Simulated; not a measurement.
# From PBEsol to G0W0: In2Se3 (layers cut from the bulk crystal)

Wanted: the fundamental gap of In2Se3 (layers cut from the bulk crystal) with a many-body correction, and what it costs.

Calculated with an electronic-structure code; PBEsol, then G0W0 on it, plane waves, PAW.

**1. Starting point**

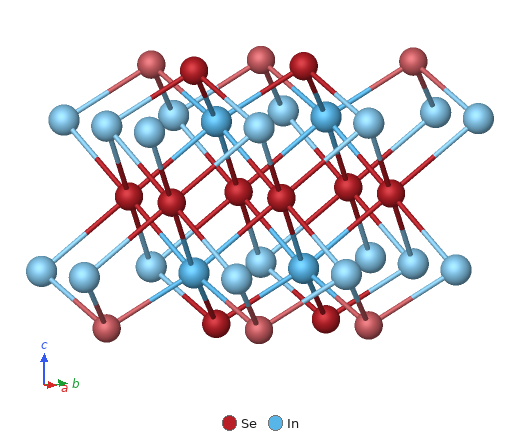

The starting structure, seen from the side, with the c axis up (selenium red, indium blue). 1×2×1 cells are drawn. Some periodic images of atoms are drawn too.

The cell holds 5 atoms: 3 Se and 2 In. Cell: a = 3.901 Å, b = 3.902 Å, c = 36.000 Å, α = 90.0°, β = 90.0°, γ = 120.0°. It derives from In2Se3. Vacuum lies along c.

The structure was relaxed with PBEsol-D3(BJ). The runs that relaxed it are not among those shown. The Coulomb interaction is cut off across the vacuum.

**2. The PBEsol band structure**

Levels along a band path, at the cheap level, show where the edges lie and whether the meshes to come will hold them.

This step: DFT, PBEsol, plane waves, PAW; PAW set soft_1.

input.yaml reads:

```yaml
crystal:
  lattice:
    - [3.9010316537, 0.0005764493, 0.0]
    - [-1.9515920352, 3.3786674895, 0.0]
    - [0.0, 0.0, 36.0]
  atoms:
    - { symbol: Se, position: [0.3357286195, 0.6691266763, 0.4114452661] }
    - { symbol: In, position: [0.6689993375, 0.3357468449, 0.4490245448] }
    - { symbol: Se, position: [0.002670878, 0.002662688, 0.5] }
    - { symbol: In, position: [0.3363424185, 0.6695785311, 0.5509754552] }
    - { symbol: Se, position: [0.6696131365, 0.3361986997, 0.5885547339] }
  periodic: [true, true, false]
kpoints:
  mp_grid: { grid: [6, 6, 1] }
  band_path:
    path:
      - [0, 0, 0]
      - [0.5, 0, 0]
      - [0.3333333333333, 0.3333333333333, 0]
      - [0, 0, 0]
    npoints: 10
hamiltonian:
  xc: pbesol
  pseudopotentials: { kind: paw, paw: { folder: soft_1 }, xc_functional: pbe }
scf:
  occupations: { method: fermi_dirac, width: 0.02 }
  n_extra_bands: 5
output:
  eigenvalues: true
  write_density: true
  write_potential: true
  elf: true
  volumetric_format: npy
```

Launch:

```bash
$ dft run input.yaml --threads 4 --pin off --max-ram 17510MiB --backend cpu --events-out ev --progress --plain --runs-dir out
```

Numbers of over 12 decimals in the logs are rounded to 6 here.

Log:

```text
scf.n_extra_bands = 5 over 37 filled bands (N_el = 74.0): the run solves 42 bands
Engine: dft, aarch64-unknown-linux-gnu
Pseudopotentials: kind: paw
Pseudopotential: Se, paw, valence charge 16, recommended cutoff 420 eV (normal), soft_1/Se.paw
Pseudopotential: In, paw, valence charge 13, recommended cutoff 420 eV (normal), soft_1/In.paw
Functional definition: PBEsol
  exchange = pbesol_x
  correlation = pbesol_c
Crystal: 5 atoms, lattice volume = 474.531 Å³
Basis set: ecut = 420 eV, 9401 PW (Γ)
Bands: 42, of which v1, the nominal top of the filled ones, is band 37 counted from 1 (36 counted from 0)
Symmetry: 2 space group operations
Space group: P-1 (ITA 2), of the structure as read, at distance tolerance 7.8e-5 Å
k-points: 20 of 36
Non-local potential: Se, projectors of the file, l = 0: 2, l = 1: 2, l = 2: 3, l = 3: 1
Non-local potential: In, projectors of the file, l = 0: 2, l = 1: 2, l = 2: 2, l = 3: 1
PAW form: soft (Blöchl's): semilocal exchange-correlation on the pseudo side does not see the compensation charge
PAW frozen core: Se, regenerated for the run's functional, and the local potential with it (the file was generated under x = pbe(κ = 0.804, μ = 0.219515), c = pbe(β = 0.066725))
PAW frozen core: In, regenerated for the run's functional, and the local potential with it (the file was generated under x = pbe(κ = 0.804, μ = 0.219515), c = pbe(β = 0.066725))
PAW one-centre angular grid: Se, 590 points (default); XC on 64 Gauss nodes
PAW one-centre angular grid: In, 590 points (default); XC on 64 Gauss nodes
Initial density: superposition of atomic densities (neutral atoms: chi_scale 0, normalization atom)
Initial wavefunctions: pseudopotential atomic-orbital guess
Functional: x = pbesol(κ = 0.804, μ = 0.123457), c = pbesol(β = 0.046)
SCF iter   1: F=—  HF=-27326.604680 eV  |F-HF|=—  |Δ(HF+E_count)|=         —  Δρ=1.64e-2  dr2=2.31e0  ethr=3.10e-3  ⟨swp⟩=15.7  Hψ=4927  notcnv=0
preconditioner: auto → Resta (q_TF=auto, 2.002 Å⁻¹)  ε∞=1.8  [insulator: Δε(μ)=0.913 eV  Ē_g=12.615 eV  σ=0.020 eV  W_gap=1.00  n_scr=76 (ndim 8)  ℏωp=11.3 eV  f_vac=0.722  D(μ)=0.00/eV (n_scr^D=0)  ε∞_Penn≈1.8  vacuum switching on, ρ_ref=1.2e-2 e/Å³]
SCF iter   2: F=—  HF=-27325.980655 eV  |F-HF|=—  |Δ(HF+E_count)|=   6.24e-1  Δρ=7.74e-3  dr2=5.59e-1  ethr=3.10e-3  ⟨swp⟩=4.1  Hψ=1657  notcnv=0  defer=17
SCF iter   3: F=—  HF=-27325.931400 eV  |F-HF|=—  |Δ(HF+E_count)|=   4.93e-2  Δρ=4.73e-3  dr2=2.82e-1  ethr=7.55e-4  ⟨swp⟩=4.8  Hψ=1509  notcnv=0  defer=17
SCF iter   4: F=—  HF=-27325.888601 eV  |F-HF|=—  |Δ(HF+E_count)|=   4.28e-2  Δρ=1.80e-3  dr2=1.12e-2  ethr=3.82e-4  ⟨swp⟩=4.0  Hψ=1420  notcnv=0  defer=17
SCF iter   5: F=—  HF=-27325.889068 eV  |F-HF|=—  |Δ(HF+E_count)|=   4.67e-4  Δρ=4.02e-4  dr2=6.48e-4  ethr=1.51e-5  ⟨swp⟩=3.1  Hψ=1587  notcnv=0  defer=17
SCF iter   6: F=—  HF=-27325.889127 eV  |F-HF|=—  |Δ(HF+E_count)|=   5.89e-5  Δρ=8.90e-5  dr2=3.19e-5  ethr=8.76e-7  ⟨swp⟩=3.0  Hψ=1776  notcnv=0  defer=17
SCF iter   7: F=—  HF=-27325.889247 eV  |F-HF|=—  |Δ(HF+E_count)|=   1.20e-4  Δρ=3.31e-5  dr2=3.43e-6  ethr=4.32e-8  ⟨swp⟩=2.9  Hψ=1856  notcnv=0  defer=17
SCF iter   8: F=—  HF=-27325.889251 eV  |F-HF|=—  |Δ(HF+E_count)|=   3.74e-6  Δρ=6.74e-6  dr2=2.21e-7  ethr=4.63e-9  ⟨swp⟩=3.0  Hψ=1322  notcnv=0  defer=17
SCF iter   9: F=-27325.889251 eV  HF=-27325.889251 eV  |F-HF|=1.04e-8  |Δ(HF+E_count)|=   1.67e-7  Δρ=1.63e-6  dr2=9.65e-9  ethr=1.35e-10  ⟨swp⟩=13.8  Hψ=3099  notcnv=0
SCF 1 converged in 9 iterations: F = -27325.889251 eV  dr2 = 9.65e-9
  greatest PAW one-centre occupation: 1.000 electrons in one spin orbital (limit 2), on the Se atom at site 4 (counted from 0), in its partial waves of l = 2
NSCF: frozen V_eff on 31 k-points
WARN: The output density's exchange-correlation potential varies sharply where the density is thin. Do not read a vacuum level from v_tot or v_xc, or from such a field of the output density. On a cell that repeats whose density bears no net charge and no dipole along the vacuum's axis use v_es (v_loc + v_h of the components); under efield.dipole_correction with no amplitude use v_es + v_field, which holds any externa [...]
SCF converged after 9 iterations
Free energy (F): -27325.889251 eV
Harris-Foulkes:  -27325.889251 eV  (|F-HF|=1.04e-8)
Internal energy: -27325.889242 eV  (E = F + TS)
E sigma→0 (E₀):  -27325.889247 eV
Entropy (-TS):   -0.000008 eV (-0.002 meV/atom)
Fermi energy:    -5.934536 eV
--- Per-component energies (eV) ---
  E_band       = -2243.455409
  E_kinetic    = 772.280867
  E_local      = -244118.552782  (includes V_loc(G=0)·N_el)
  E_nonlocal   = -399.600212
  E_hartree    = 121539.404934
  E_xc         = -536.133555
  E_vxc        = -449.254310  (∫ρ·V_xc dr)
  E_paw        = -14538.329482  (= ΣΔE_a)
  E_vpaw       = -1127.131743  (= ΣTr[D̂ρ^β])
  E_aug_tail   = -0.000827  (compensation charges beyond the density's cutoff)
  E_ewald      = 109951.544651
  E_core_change = 3.497162  (= ΣΔE_core)
  E_smearing   = -0.000008  (= −TS)
  E_closure    = 0.000000  (closes the sum)
  Σ components = -27325.889251   (vs F -27325.889251, Δ=0.00e0)
--- Band table (eV; the first three rows and the last of 20) ---
  k-point 0: bands = [... 33 lower, -6.2442, -6.2427, -6.1480, -6.1459, -4.5460, -3.1543, -2.9137, -0.9584, ... 1 higher]
  k-point 1: bands = [... 33 lower, -7.1821, -6.7285, -6.5624, -6.1314, -3.5502, -3.2559, -1.7885, -0.8953, ... 1 higher]
  k-point 2: bands = [... 33 lower, -7.6378, -7.1251, -6.5690, -6.2877, -5.0879, -2.9874, -2.1169, -0.5445, ... 1 higher]
  k-point 19: bands = [... 33 lower, -8.0957, -7.3697, -6.5054, -6.3819, -5.7537, -3.2904, -2.2591, -0.8009, ... 1 higher]
```

The job ended after 13 s (4 threads of Arm Neoverse V1, shared host; peak memory 1.1 GiB; 49 s of CPU time).

This step gave:

```
filled bands                    : 37
gap                             : 0.3674 eV
valence top at                  : k = (0.100, 0.000, 0.000)
conduction bottom at            : M
least direct gap                : 0.6280 eV
cell height                     : 36 Å
thickness between outer atoms   : 6.376 Å
ionisation potential (top face) : 6.122 eV
electron affinity (top face)    : 5.755 eV
```

The gap is indirect, with the least direct gap 0.26 eV higher.

The electronic bands at the labelled points (eV, zero at the top of the highest nominally filled band):

```
point  band 34  band 35  band 36  band 37  band 38  band 39  band 40  band 41
    Γ    -0.12    -0.12    -0.03    -0.02     1.58     2.97     3.21     5.16
    M    -1.97    -1.25    -0.38    -0.26     0.37     2.83     3.86     5.32
    K    -2.70    -1.21    -1.21    -0.78     2.32     2.32     4.82     6.48
    Γ    -0.12    -0.12    -0.03    -0.02     1.58     2.97     3.21     5.16
```

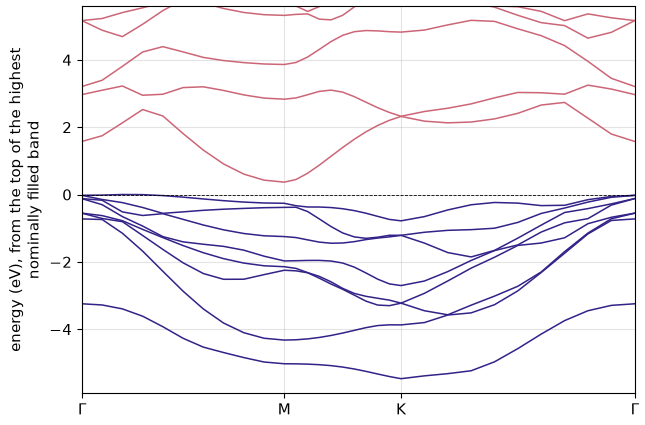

Electronic bands along the path; lines of filled and empty bands in two colours.

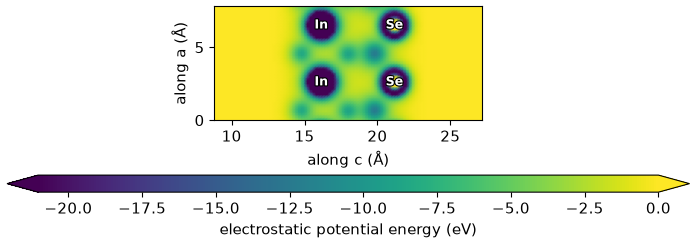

Electrostatic potential energy in the ca plane at fractional y = 0.336, with atoms of In and Se within 0.2 Å of it. With pseudopotentials it is smooth inside the atoms' cores, unlike the true potential. The far vacuum is left out of the map.

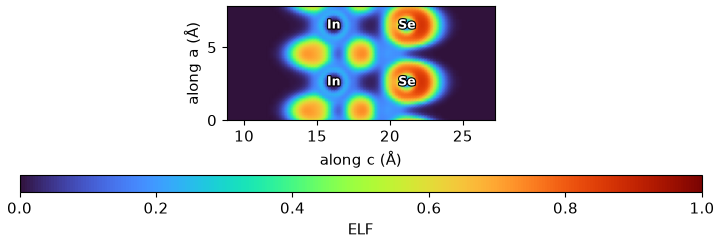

ELF in the ca plane at fractional y = 0.336, with atoms of In and Se within 0.2 Å of it. It is the smooth field of the valence electrons, not physical close to the nuclei. The far vacuum is left out of the map.

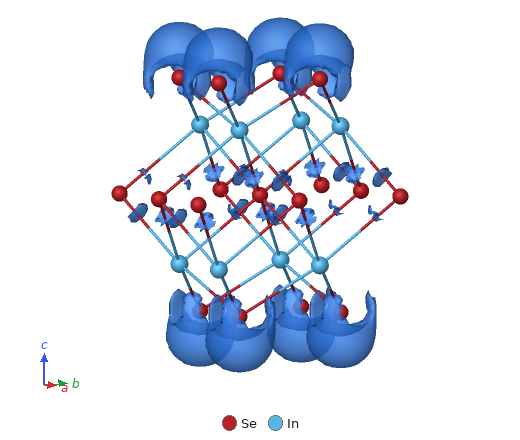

Surface of ELF = 0.79. 2×2×1 cells are drawn.

[end of part 1 of 2]

[Paths, hosts, dates, memory and timing lines, banners, echoed tables and standing remarks are left out of the program output.]

[Logs are printed without paths, hosts, clocks, repeated set-up lines and the standing remarks that a program may print on its own settings, such as how far it seeks lower states.]

[Runs of the session that timed out or met a known fault of the program may be left out.]

[Cells called generated may have been cut or substituted from an entry of the Crystallography Open Database or the Materials Project.]

[Hosts, paths, dates, database ids (printed as entryN), source tags and the programs' standing remarks are cut or masked in the printed files.]
